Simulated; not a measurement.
Density-of-states calculation of Th$_{2}$OsSi$_{3}$ (part 1 of 2)

System: Th$_{2}$OsSi$_{3}$ (Imm2, 6 atoms in the cell).
Method: DFT PBE0 form with exact-exchange fraction 0.2, scalar-relativistic, plane waves, PAW, no spin polarisation.

The structure derives from a Materials Project entry. Figures and captions count atoms from 1; the log counts them from 0 in places.

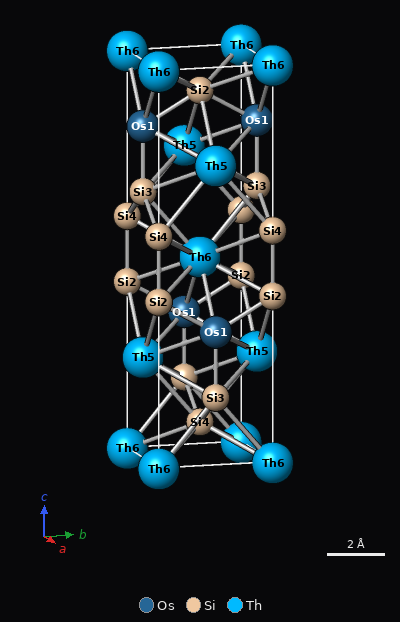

*The structure as given in the input (ball-and-stick view of the cell 2 times as large as that of the calculation, set on its symmetry axes, seen slightly off an axis; atoms are numbered from 1 in the order of the input).*

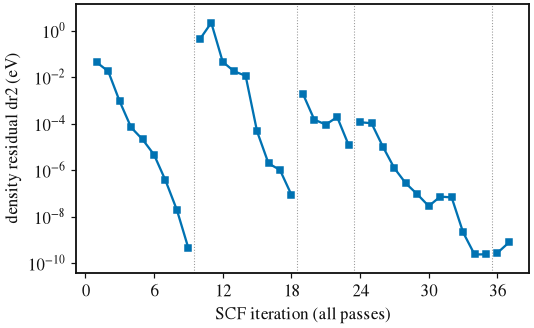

*Convergence of the self-consistent field: density residual dr2 against the SCF iteration. The run starts with a semilocal functional; after that each stretch between dotted lines is one SCF of the hybrid functional between two exact rebuilds of the exchange operator by the outer loop. Early passes are stopped at a loose threshold.*

The 5 passes take 2 to 12 iterations each, 37 in all.

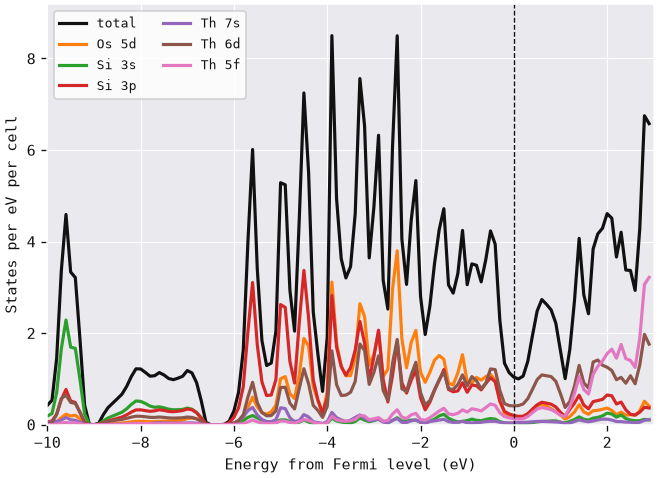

*Density of states (projected on Löwdin-orthogonalised atomic shells), with energies from the Fermi level.*

There are states at the Fermi level: a metal at this level of theory.

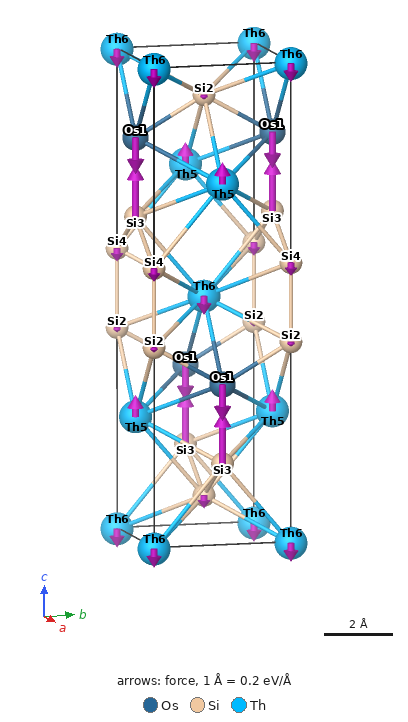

*Forces on the atoms as pink arrows (ball-and-stick view of the cell 2 times as large as that of the calculation, set on its symmetry axes, seen slightly off an axis; atoms are numbered from 1 in the order of the input).*

The largest act on Si3 (0.31 eV/Å); Os1 (0.22 eV/Å); Th5 (0.13 eV/Å); Th6 (0.11 eV/Å). The geometry is not a stationary point of this energy.

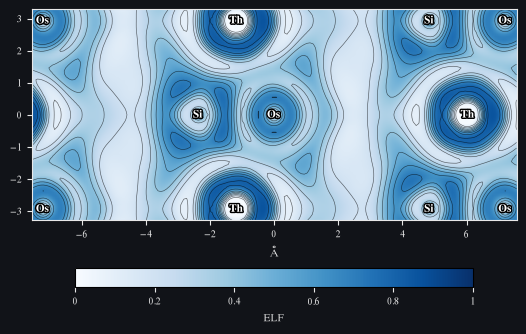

*Electron localisation function on the (110) plane of the conventional cell.*

The plane passes through Os, Si and Th nuclei. Si–Os (2.37 Å): the ELF is about 0.40 at the midpoint. Th–Os (3.17 Å): the ELF is about 0.30 at the midpoint; no shared electron pair. Th–Si (3.17 Å): the ELF peaks at about 0.65 in the valence shell of Si, 1.0 Å from its nucleus, and drops to about 0.15 between the two atoms (no shared pair; the contact is polar). The strong features right at Os and Th lie inside the PAW spheres (semicore, d or f shells) and say nothing about bonding. The fields are those of the smooth PAW valence density.

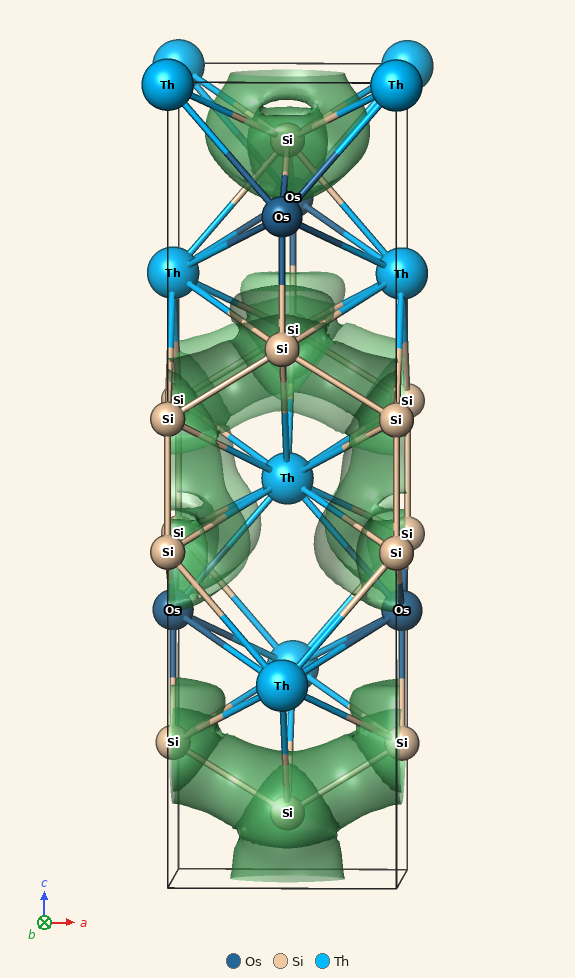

*Isosurface of the ELF at 0.6 (green), seen at an oblique angle. Core shells and regions of very low density are left out. Sticks mark near contacts. The outline is the cell set on symmetry axes.*

The ELF exceeds this value in channels that run through the cell in one direction, counted in one cell of 12 atoms. Along the contacts the grid gives the following. Si–Os (2.37 Å): the ELF is about 0.40 at the midpoint.

These pictures come from the run below.

### Input
```yaml
crystal:
  lattice:
    - [-2.042281268, 2.1117237893, 7.2098102131]
    - [2.042281268, -2.1117237893, 7.2098102131]
    - [2.042281268, 2.1117237893, -7.2098102131]
  atoms:
    - { symbol: Os, position: [0.1663671711, 0.6663671711, 0.5] }
    - { symbol: Si, position: [0.5832082647, 0.5832082647, 0.0] }
    - { symbol: Si, position: [0.3310649116, 0.8310649116, 0.5] }
    - { symbol: Si, position: [0.418144254, 0.418144254, 0.0] }
    - { symbol: Th, position: [0.7482607451, 0.2482607451, 0.5] }
    - { symbol: Th, position: [0.0029526533, 0.0029526533, 0.0] }
basis:
  ecutwfc: 420
  ecutrho_ratio: 4
kpoints:
  mp_grid: { grid: [6, 6, 6] }
hamiltonian:
  xc: { exchange: pbe, correlation: pbe, exx: { coeff: 0.2 } }
scf:
  occupations: { method: gaussian, width: 0.05 }
  n_extra_bands: 15
output:
  forces: true
  stress: true
  eigenvalues: true
  populations: true
  hubbard: { sites: [{ species: Th, l: f }] }
  dos: { projected: true, de: 0.02 }
  write_density: true
  write_potential: true
  elf: true
  volumetric_format: npy
```

Command:
```bash
dft run input.yaml --threads 8 --pin off --max-ram 12288MiB --backend cpu --events-out ev --progress --plain --runs-dir out
```

### Log
```
Warning: output.stress: scf.convergence.dr2_threshold = 1e-7 eV (the SCF's general default) is looser than the 6e-10 eV advised for a printed stress (1e-10 eV for each atom of the cell: 6). What an SCF threshold leaves in a stress goes as its square root, and in the free energy as the threshold itself, and one threshold admits the most on a small cell: of the crystals measured, under no hybrid functional and no lock of the moments, on runs that ended without the residual-converged pass, on stresses that held no estimate of that error, the worst erred by over 100 MPa in a component at 1e-7 eV an atom and by under 5 at 1e-10. Set scf.convergence.dr2_threshold to 6e-10 eV or tighter. The threshold is an SCF's pass mark: one that does not reach it within its budget of iterations ends unconverged, or closes short of it on a stop that the run arms, and scf.convergence.dr2_threshold's page says what that costs each kind of run
Warning: output.stress: scf.exx.energy_threshold = 1e-6 eV is looser than the 6e-8 eV advised for a stress under a hybrid functional (1e-8 eV for each atom of the cell: 6). Every SCF of the exchange loop can meet its threshold on dr2 while the loop round them stops early: no threshold on dr2 bounds what that leaves in the stress. Set scf.exx.energy_threshold to 6e-8 eV or tighter. The threshold is the loop's pass mark: a loop that does not reach it within its budget of cycles ends unconverged, and scf.exx.energy_threshold's page has the law
basis.fft_grid_basis auto: the FFT boxes are laid along the combinations [[1, -1, 0], [0, 1, 0], [0, 1, 1]] of the cell's own vectors, 5.875, 7.785 and 4.085 Å long. The dense box has 40×54×30 points. Along the cell's own vectors, as sized, it would have 54×54×54, 2.43 times as many. Of the 4 symmetry operations that the crystal satisfies within crystal.symmetry.tolerance (time reversal apart; of a slab, those that keep its plane) the dense box along the cell's own vectors carries 4, and the one as laid loses 3 of those. basis.fft_grid_basis: typed keeps the cell's own vectors: state it where this run's energies or levels are differenced outside the engine with another run's, or held beside a run that keeps those vectors. Those combinations have planes normal to reciprocal vector 3, as the cell's own vectors have. Each planar average written beside output.write_density, output.write_potential has a row for each plane of the box: 30. The volumetric files lie along those combinations, not along the cell's own vectors: a cube or XSF file states them, and fields.json those of NumPy files.
Th: projections on atomic orbitals take those of the free atom [Xe 4f14 5d10] 5f0 6s2 6p6 6d2 7s2, of charge +0.00 (hamiltonian.pseudopotentials.projection_atoms); the dataset's partial waves leave at most 9.8e-5 of an orbital's norm unspanned inside its sphere
scf.n_extra_bands = 15 over 26 filled bands (N_el = 52.0): the run solves 41 bands
Engine: dft, aarch64-unknown-linux-gnu
Pseudopotentials: kind: paw
Pseudopotential: Os, paw, valence charge 16, recommended cutoff 420 eV (normal), Os.paw
Pseudopotential: Si, paw, valence charge 4, recommended cutoff 420 eV (normal), Si.paw
Pseudopotential: Th, paw, valence charge 12, recommended cutoff 420 eV (normal), Th.paw
Functional definition: unnamed
  parameter a_1 = 0.2
  exchange = (1 - a_1)*pbe_x + a_1*exact_x
  correlation = pbe_c
Crystal: 6 atoms, lattice volume = 124.376 Å³
Basis set: ecut = 420 eV, 2413 PW (Γ), FFT grids on a1−a2, a2, a2+a3, exchange–correlation on 80×108×60 points (8 copies of the dense FFT grid, shifted against one another)
Bands: 41, of which v1, the nominal top of the filled ones, is band 26 counted from 1 (25 counted from 0)
Symmetry: 4 space group operations
Space group: Imm2 (ITA 44), of the structure as read, at distance tolerance 5.0e-5 Å
k-points: 46 of 216 (time reversal used)
Non-local potential: Os, projectors of the file, l = 0: 3, l = 1: 2, l = 2: 2, l = 3: 1
Non-local potential: Si, projectors of the file, l = 0: 2, l = 1: 2, l = 2: 2
Non-local potential: Th, projectors of the file, l = 0: 3, l = 1: 2, l = 2: 2, l = 3: 3
PAW form: soft (Blöchl's): semilocal exchange-correlation on the pseudo side does not see the compensation charge
PAW frozen core: Os, regenerated for the run's functional, and the local potential with it (the file was generated under x = pbe(κ = 0.804, μ = 0.2195149727645171), c = pbe(β = 0.06672455060314922))
PAW frozen core: Si, regenerated for the run's functional, and the local potential with it (the file was generated under x = pbe(κ = 0.804, μ = 0.2195149727645171), c = pbe(β = 0.06672455060314922))
PAW frozen core: Th, regenerated for the run's functional, and the local potential with it (the file was generated under x = pbe(κ = 0.804, μ = 0.2195149727645171), c = pbe(β = 0.06672455060314922))
PAW one-centre angular grid: Os, 590 points (default); XC on 64 Gauss nodes
PAW one-centre angular grid: Si, 110 points (default); XC on 64 Gauss nodes
PAW one-centre angular grid: Th, 590 points (default); XC on 64 Gauss nodes
Initial density: superposition of atomic densities (neutral atoms: chi_scale 0, normalization atom), corrected by the library's trained network
Initial wavefunctions: pseudopotential atomic-orbital guess
Functional: x = pbe(κ = 0.804, μ = 0.2195149727645171), c = pbe(β = 0.06672455060314922), warm-up for x = 0.8 pbe(κ = 0.804, μ = 0.2195149727645171) + 0.2 exact, c = pbe(β = 0.06672455060314922)
SCF iter   1: F=—  HF=-39763.528463 eV  |F-HF|=—  |Δ(HF+E_count)|=         —  Δρ=5.03e-3  dr2=4.25e-2  ethr=1.77e-3  ⟨swp⟩=5.8  Hψ=9004  notcnv=0
preconditioner: auto → Kerker (q_TF=auto, 2.359 Å⁻¹)  [metal: Δε(μ)=0.015 eV  Ē_g=9.919 eV  σ=0.050 eV  W_gap=0.16  n_scr=32 (ndim 8)  ℏωp=21.1 eV  f_vac=0.000  D(μ)=2.97/eV (n_scr^D=20)]
SCF iter   2: F=—  HF=-39763.527813 eV  |F-HF|=—  |Δ(HF+E_count)|=   6.50e-4  Δρ=3.00e-3  dr2=1.76e-2  ethr=8.18e-5  ⟨swp⟩=5.0  Hψ=5324  notcnv=0  defer=2
iter 3 solved again at ethr=1.64e-6 eV; its pass at ethr=3.38e-5 eV (dr2=8.51e-4 eV) is discarded
SCF iter   3: F=—  HF=-39763.525184 eV  |F-HF|=—  |Δ(HF+E_count)|=   2.63e-3  Δρ=6.77e-4  dr2=8.96e-4  ethr=1.64e-6  ⟨swp⟩=3.3  Hψ=8780  notcnv=0  defer=4
SCF iter   4: F=—  HF=-39763.525040 eV  |F-HF|=—  |Δ(HF+E_count)|=   1.45e-4  Δρ=1.68e-4  dr2=6.78e-5  ethr=1.64e-6  ⟨swp⟩=3.0  Hψ=3413  notcnv=0  defer=2
SCF iter   5: F=—  HF=-39763.525043 eV  |F-HF|=—  |Δ(HF+E_count)|=   2.77e-6  Δρ=8.77e-5  dr2=2.07e-5  ethr=1.30e-7  ⟨swp⟩=4.4  Hψ=3801  notcnv=0  defer=1
SCF iter   6: F=—  HF=-39763.525041 eV  |F-HF|=—  |Δ(HF+E_count)|=   1.74e-6  Δρ=4.71e-5  dr2=4.57e-6  ethr=3.97e-8  ⟨swp⟩=3.0  Hψ=3202  notcnv=0  defer=1
SCF iter   7: F=—  HF=-39763.525041 eV  |F-HF|=—  |Δ(HF+E_count)|=   1.46e-7  Δρ=1.68e-5  dr2=3.59e-7  ethr=8.78e-9  ⟨swp⟩=4.0  Hψ=4037  notcnv=0  defer=1
SCF iter   8: F=—  HF=-39763.525041 eV  |F-HF|=—  |Δ(HF+E_count)|=   1.02e-8  Δρ=3.46e-6  dr2=1.90e-8  ethr=6.91e-10  ⟨swp⟩=4.3  Hψ=4549  notcnv=0
SCF iter   9: F=-39763.525041 eV  HF=-39763.525041 eV  |F-HF|=3.13e-10  |Δ(HF+E_count)|=   1.03e-9  Δρ=5.52e-7  dr2=4.37e-10  ethr=3.65e-11  ⟨swp⟩=4.9  Hψ=4312  notcnv=0
SCF 1 converged in 9 iterations: F = -39763.525041 eV  dr2 = 4.37e-10
  greatest PAW one-centre occupation: 1.000 electrons in one spin orbital (limit 2), on the Os atom at site 0 (counted from 0), in its partial waves of l = 0
Initial density: handed on by an earlier stage of this run
Initial wavefunctions: those handed on with the density
Functional: x = 0.8 pbe(κ = 0.804, μ = 0.2195149727645171) + 0.2 exact, c = pbe(β = 0.06672455060314922)
Frozen-core exchange: fock
iter 1 solved again at ethr=5.87e-4 eV; its pass at ethr=1.00e-1 eV (dr2=3.05e-1 eV) is discarded
```

The run behind this (6 atoms in its input) needed 3.6 min of wall time on 8 threads of Arm Neoverse V1, with a peak memory of 8.1 GiB. The host was shared, so the time is rough. The program was a development build.
